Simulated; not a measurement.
# Charge state −1 of V_Sr-S_Cl in SrCl2 (Fm-3m), part 2 of 2

Wanted: the geometry of V_Sr-S_Cl at charge −1 in SrCl2 (Fm-3m), and the states that it brings. We take a cell of 54 host atoms with 1 site emptied and S put on another atom's site.

Plane-wave PAW DFT, PBEsol; relaxation and single points of a defect supercell at fixed charge in a uniform background.

So far: Set-up; Geometry, PBEsol.

## 2. Geometry, PBEsol (continued)

Level of this step: plane-wave PAW DFT, PBEsol; relaxation of all atoms of a defect supercell at fixed charge in a uniform background.

The steps of the relaxation:

| step | energy less that of the first step (eV) | largest force component (eV/Å) |
| --- | --- | --- |
| 1 | 0.0000 | 0.6352 |
| 2 | -0.5507 | 0.2708 |
| 3 | -0.6533 | 0.1397 |
| 4 | -0.6889 | 0.0420 |
| 5 | -0.6962 | 0.0685 |
| 6 | -0.7080 | 0.1128 |
| 7 | -0.7917 | 0.3675 |
| 8 | -1.0587 | 1.0821 |
| 9 | -1.5366 | 1.2584 |
| 10 | -1.8131 | 0.8717 |
| 11 | -1.9213 | 0.3140 |
| 12 | -1.9721 | 0.2348 |
| 13 | -1.9880 | 0.0766 |
| 14 | -2.0008 | 0.0770 |
| 15 | -2.0159 | 0.2156 |
| 16 | -2.0402 | 0.2709 |
| 17 | -2.0685 | 0.1748 |
| 18 | -2.0870 | 0.1349 |
| 19 | -2.0911 | 0.1318 |
| 20 | -2.0941 | 0.0922 |
| 21 | -2.0963 | 0.0090 |
| 22 | -2.0963 | 0.0090 |

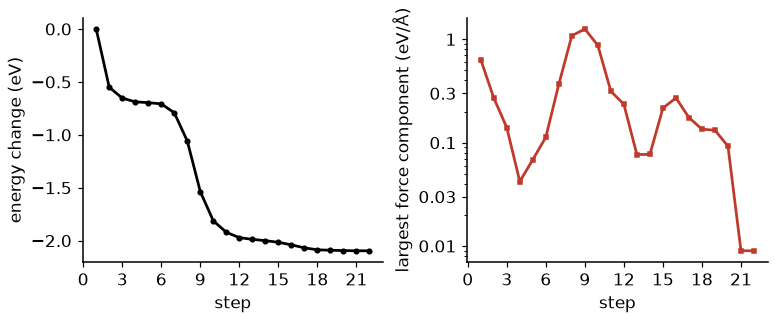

Energy and largest force along the relaxation.

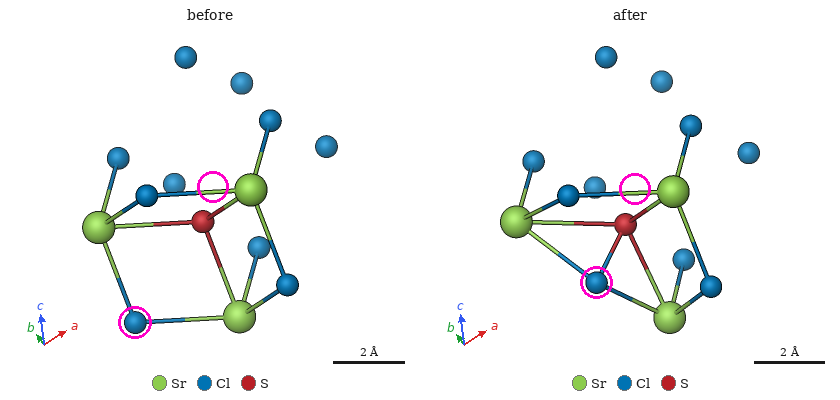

Before and after: the atoms that start within 5 Å of the centre. Cl15, which moves most, is ringed if it is among them. A ring with no atom in it marks the empty centre. Bonds to atoms that aren't drawn are left out.

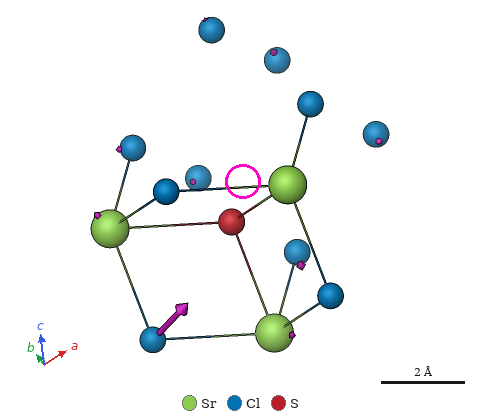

Displacements in the relaxation from the typed sites near the centre, scaled, the mean shift taken out; the longest in the cell stands for 1.98 Å. A ring marks the centre wherever it is empty. Bonds to atoms that aren't drawn are left out.

The atoms that moved most (Å, from the sites as typed, ahead of the random displacement, the mean shift of all atoms taken out):

| atom | dx | dy | dz | length |
| --- | --- | --- | --- | --- |
| Cl15 | -0.756 | 1.653 | -0.774 | 1.976 |
| Cl11 | -0.052 | -0.130 | -0.338 | 0.366 |
| Cl42 | -0.169 | -0.227 | 0.217 | 0.356 |
| Cl41 | -0.316 | -0.089 | 0.041 | 0.330 |
| Cl38 | 0.034 | 0.291 | 0.078 | 0.303 |
| Sr16 | 0.204 | 0.065 | -0.168 | 0.272 |
| Sr22 | 0.145 | -0.165 | 0.148 | 0.265 |
| Sr40 | -0.146 | 0.101 | 0.174 | 0.248 |

The largest force component ends at 0.0090 eV/Å, within the tolerance of 0.02 eV/Å. The energy fell by 2.10 eV, counted from the randomly displaced start.

The atoms nearest to the centre after the run:

| atom | distance (Å) |
| --- | --- |
| S5 | 1.480 |
| Cl36 | 2.810 |
| Cl18 | 3.087 |
| Cl42 | 3.180 |
| Cl15 | 3.516 |
| Sr34 | 3.732 |
| Sr40 | 3.835 |
| Cl32 | 3.845 |
| Sr16 | 3.890 |
| Cl8 | 3.892 |
| Cl14 | 3.901 |

Among the atoms that came to bonding distance: Cl15–S5 2.09 Å (from 3.45).

## 3. Single point on the relaxed structure

The relaxed structure is kept and the sampling changed to a 2×2×2 shifted mesh. This run also reports how far each state near the gap is spread.

The sampling is now a 2×2×2 shifted mesh.

File qm1.point/input.yaml:

```yaml
crystal:
  checkpoint: "../qm1.relax_smeared.run"
  host: checkpoint
total_charge: -1
basis:
  ecutwfc: 420
  xc_grid: 2
hamiltonian:
  xc: pbesol
kpoints:
  mp_grid: { grid: [2, 2, 2], shift: [0.5, 0.5, 0.5] }
scf:
  occupations: { method: fermi_dirac, width: 0.01 }
  max_iter: 80
output:
  forces: true
  eigenvalues: true
  charged_corrections:
    epsilon: 3.02
    static_epsilon: 7.8
    defect_position: [0.4375, 0.291667, 0.625]
  eigenstates: { localisation: true }
  populations: true
  band_densities: [{ bands: [v1, v1] }, { bands: [c1, c1] }]
  write_density: true
  write_potential: true
  volumetric_format: npy
checkpoint:
  read: "../qm1.relax_smeared.run"
  write: "../qm1.point.run"
  compress: false
  write_wavefunctions: false
  write_every: 100000
```

Command:

```
$ dft run input.yaml --threads 4 --pin off --max-ram 14131MiB --backend cpu --events-out ev --progress --plain --runs-dir out
```

Numbers of over 12 decimals in the logs are rounded to 6 here.

Output:

```text
[...]
crystal.checkpoint: the structure is that of <dir>, a `relax` run, at its step 22: its result, under pbesol at a charge of -1 e; 53 atoms read, 0 with a starting moment; crystal.structure_sha256 for this input is
[...]
Crystal: 53 atoms, lattice volume = 1483.219 Å³
Basis set: ecut = 420 eV, 29085 PW (Γ), exchange–correlation on 144×200×200 points (8 copies of the dense FFT grid, shifted against one another)
Bands: 264, of which v1, the nominal top of the filled ones, is band 211 counted from 1 (210 counted from 0)
Symmetry: 1 space group operations
[...]
k-points: 4 of 8 (time reversal used)
[...]
SCF iter   4: F=-97501.987519 eV  HF=-97501.987519 eV  |F-HF|=7.55e-8  |Δ(HF+E_count)|=   5.03e-7  Δρ=1.34e-6  dr2=5.76e-8  ethr=2.37e-11  ⟨swp⟩=14.2  Hψ=9261  notcnv=0
SCF 1 converged in 4 iterations: F = -97501.987519 eV  dr2 = 5.76e-8
[...]
SCF converged after 4 iterations
Free energy (F): -97501.987519 eV
[...]
Internal energy: -97501.987519 eV  (E = F + TS)
E sigma→0 (E₀):  -97501.987519 eV
Fermi energy:    5.289300 eV
[...]
--- Forces (eV/Å), atoms counted from 1 ---
  atom   1  Sr    -0.00021587    -0.00786670     0.00571381
  atom   2  Cl     0.00583636     0.00452176    -0.00174372
  [... 2 atoms left out ...]
  atom   5  S     -0.00180429     0.00374765     0.00773671
  [... 2 atoms left out ...]
  atom   8  Cl     0.00627784     0.00202002     0.00168280
  [... 6 atoms left out ...]
  atom  15  Cl    -0.00641301    -0.00563710    -0.00752540
  atom  16  Sr     0.00431263    -0.00426325    -0.00595533
  [... 1 atom left out ...]
  atom  18  Cl    -0.00256231    -0.00394433     0.00197383
  [... 13 atoms left out ...]
  atom  32  Cl    -0.00473984     0.00579302     0.00643125
  [... 1 atom left out ...]
  atom  34  Sr     0.00451160     0.00338859    -0.00037658
  [... 1 atom left out ...]
  atom  36  Cl    -0.00511286    -0.00127311    -0.00651465
  [... 3 atoms left out ...]
  atom  40  Sr     0.00044263    -0.00488702     0.00636944
  [... 1 atom left out ...]
  atom  42  Cl     0.00118915    -0.00262126     0.00019599
  [... 11 atoms left out ...]
  max |Σ_I F_I| component: 6.74e-5 eV/Å
--- Charged-cell corrections in eV (Makov–Payne, q = -1.000 e, ε = 3.020 of the electrons, 7.800 with the ions) ---
[...]
E_corr1          = +0.586238  (monopole, q²α_M/2εL)
  F Makov-Payne    = n/a  (the rows are of the electrons' constant alone; dft place-levels tells what screens the charge)
[...]
--- Band table (eV) ---
[...]
[... further k-points left out ...]
--- Löwdin populations: 53 sites ---
  site symbol       q [e]
     0     Sr      8.3648
     1     Cl      7.7175
  [... 2 atoms left out ...]
     4      S      6.4586
  [... 2 atoms left out ...]
     7     Cl      7.7184
  [... 6 atoms left out ...]
    14     Cl      7.1744
    15     Sr      8.3548
  [... 1 atom left out ...]
    17     Cl      7.7180
  [... 13 atoms left out ...]
    31     Cl      7.7121
  [... 1 atom left out ...]
    33     Sr      8.3693
  [... 1 atom left out ...]
    35     Cl      7.7095
  [... 3 atoms left out ...]
    39     Sr      8.3569
  [... 1 atom left out ...]
    41     Cl      7.7160
  [... 11 atoms left out ...]
  spilling = 0.009105 (of n_electrons = 422.000000)
--- Band densities, each state counted as filled ---
  window                                       electrons  max residual (eV)  cut levels
  bands: [v1, v1]                               2.000000             1.9e-9           0
  bands: [c1, c1]                               2.000000             2.5e-4           0
```

It took 57 s on 4 threads of Intel Xeon Platinum 8488C (Sapphire Rapids), shared host; peak memory 6.6 GiB.

The column dr2 measures how far the density is from self-consistency, as an energy; F and HF (Harris–Foulkes) agree once it is small.

Under PBEsol at a 2×2×2 shifted mesh the largest force component on this structure is 0.01 eV/Å.

States next to the filling edge at the first k-point, on the run's own zero (eigenstates.tsv). The participation number counts the atoms that a state is spread over, of 53; bands count from 0.

| spin | band | energy (eV) | occupation | participation | largest share on | share |
| --- | --- | --- | --- | --- | --- | --- |
| both | 205 | 2.890 | 2.00 | 11.0 | Cl44 | 0.23 |
| both | 206 | 2.986 | 2.00 | 10.6 | Cl14 | 0.19 |
| both | 207 | 3.012 | 2.00 | 9.0 | Cl32 | 0.26 |
| both | 208 | 3.135 | 2.00 | 8.9 | Cl8 | 0.24 |
| both | 209 | 3.857 | 2.00 | 2.5 | S5 | 0.61 |
| both | 210 | 3.929 | 2.00 | 2.2 | S5 | 0.65 |
| both | 211 | 6.647 | 0.00 | 2.5 | S5 | 0.53 |
| both | 212 | 8.369 | 0.00 | 37.6 | Cl38 | 0.06 |
| both | 213 | 8.676 | 0.00 | 34.1 | Sr22 | 0.07 |
| both | 214 | 8.726 | 0.00 | 36.4 | Sr31 | 0.07 |
| both | 215 | 8.767 | 0.00 | 35.1 | Sr31 | 0.08 |

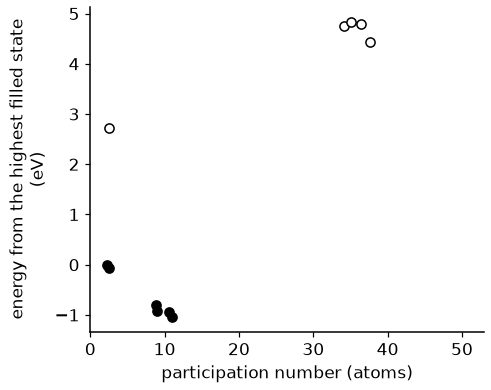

States next to the filling edge at the first k-point: energy against spread. Filled marks are occupied, open marks empty.

Under PBEsol at the first k-point of a 2×2×2 shifted mesh, the highest filled state is spread over 2 of 53 atoms, and the lowest empty one, 2.72 eV above it, is spread over 3 of 53 atoms.

Valence electrons by atom (Löwdin), nearest atoms first, with the excess over far atoms of the same element, which can also hold differences between inequivalent host sites (the log counts sites from 0):

| atom | distance from the centre (Å) | electrons | excess |
| --- | --- | --- | --- |
| S5 | 1.48 | 6.459 | - |
| Cl36 | 2.81 | 7.710 | -0.008 |
| Cl18 | 3.09 | 7.718 | 0.000 |
| Cl42 | 3.18 | 7.716 | -0.002 |
| Cl15 | 3.52 | 7.174 | -0.544 |
| Sr34 | 3.73 | 8.369 | 0.007 |
| Sr40 | 3.84 | 8.357 | -0.006 |
| Cl32 | 3.85 | 7.712 | -0.006 |

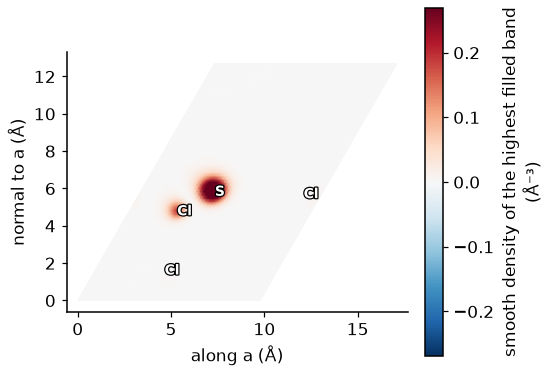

Smooth density of the highest filled band in the ac plane at fractional y = 0.292, through the centre, with atoms of Cl and S within 0.45 Å of it.

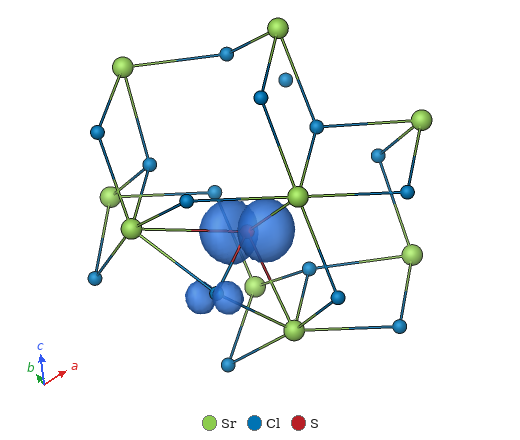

Surface of smooth density of the highest filled band = 0.087 Å⁻³, which holds about 50 % of the integral of its size. Atoms within 5.5 Å of the centre are drawn. Bonds to atoms that aren't drawn are left out.

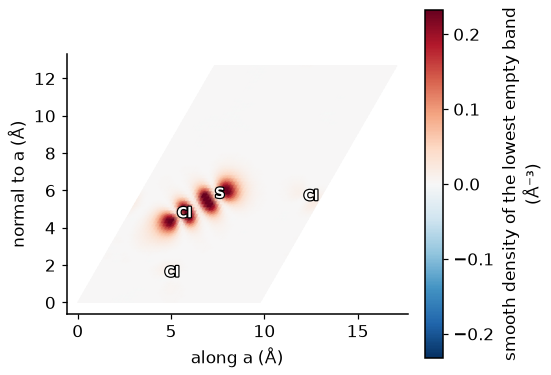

Smooth density of the lowest empty band in the ac plane at fractional y = 0.292, through the centre, with atoms of Cl and S within 0.45 Å of it.

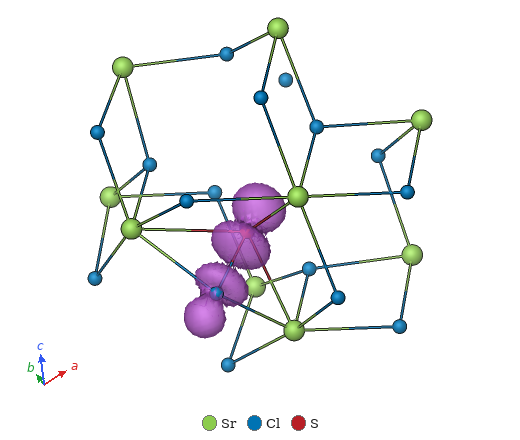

Surface of smooth density of the lowest empty band = 0.1 Å⁻³, which holds about 50 % of the integral of its size. Atoms within 5.5 Å of the centre are drawn. Bonds to atoms that aren't drawn are left out.

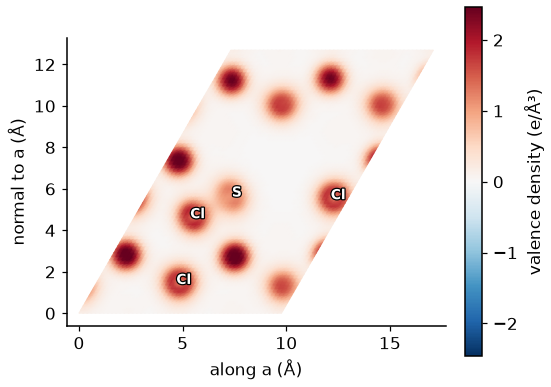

Valence density in the ac plane at fractional y = 0.292, through the centre, with atoms of Cl and S within 0.45 Å of it. It is the smooth field of the valence electrons, not physical close to the nuclei.

## 4. Outcome

```
charge                                                                 : −1
total moment                                                           : none, the run has no spin polarisation
energy gained in the first finished relaxation of this state as set up : 2.10 eV, from the randomly displaced start
largest displacement from the ideal sites                              : 1.98 Å
atoms nearest to the centre                                            : S 1.48, Cl 2.81, Cl 3.09, Cl 3.18, Cl 3.52, Sr 3.73 Å
highest filled state at the first k-point                              : spread over 2 of 53 atoms
lowest empty state at the first k-point                                : 2.72 eV above it, spread over 3 of 53 atoms
```

At charge −1 the cell relaxes by 2.10 eV from its start (a figure that depends in part on that start) in its first finished relaxation; after the last one (PBEsol) atoms stand up to 1.98 Å from the ideal sites; at the first k-point the highest filled state is spread over 2 of 53 atoms and the lowest empty one lies 2.72 eV above it. The energy fell by 2.096 eV from the randomly displaced start; against the sites as typed, Cl15 ends farthest off, by 1.98 Å, once the mean shift is taken out. Fixed occupations did not converge here, and a width of 0.01 eV did. What this leaves open: PBEsol makes the gap too small and tends to spread out bound carriers.

[Logs are printed without paths, hosts, clocks, repeated set-up lines and the standing remarks that a program may print on its own settings, such as how far it seeks lower states.]

[Hosts, paths, dates, database ids (printed as entryN), source tags and the programs' standing remarks are cut or masked in the printed files.]

[A defect's name tells the site on which it was built; relaxed atoms can leave that site.]

[For some hosts the program warned that the k-mesh of the response run may be too coarse for force constants and the static dielectric constant; such warnings are not shown here.]
